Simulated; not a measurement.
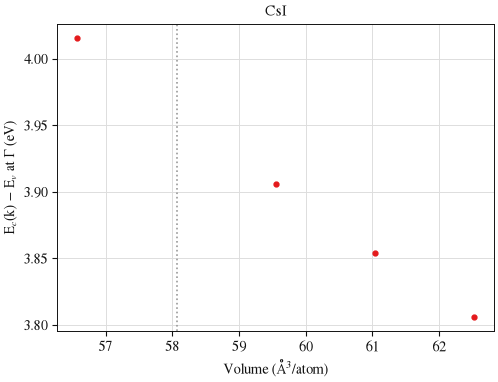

Lowest conduction level at Γ, counted from the valence-band top at Γ. One run is left out (dotted line).

System: rocksalt CsI, space group Fm-3m, 2 atoms in the primitive cell. The cell is scaled uniformly. Level of theory: PBE, built-in PAW set, no spin polarisation, no spin-orbit coupling, 6×6×6 k mesh, 420 eV cutoff, Fermi-Dirac smearing of 0.03 eV.

```csv
volume,Γ (eV),pressure (GPa)
56.57 Å³/atom,4.02,0.7
59.55 Å³/atom,3.91,0.1
61.04 Å³/atom,3.85,−0.1
62.53 Å³/atom,3.81,−0.2
```

What does the missing run, at 58.06 Å³/atom, give?

A fit through the other points against the logarithm of the volume gives 3.96 eV at Γ (a straight line). The run itself gives 3.96 eV, within 0.01 eV of the estimate.

What is the deformation potential dE/d ln V?

A straight line against ln V has a slope of −2.1 eV at Γ.

Spin-orbit coupling is left out, which matters for Cs and I. LDA, GGA and most meta-GGA functionals understate gaps. The usual form of CsI is CsCl-type.

Time and hardware: 5 timed runs behind this (inputs of 2 atoms) took 5.1 to 20 s of wall time each (median 5.2 s), on one thread (processor not recorded). The program was a development build.
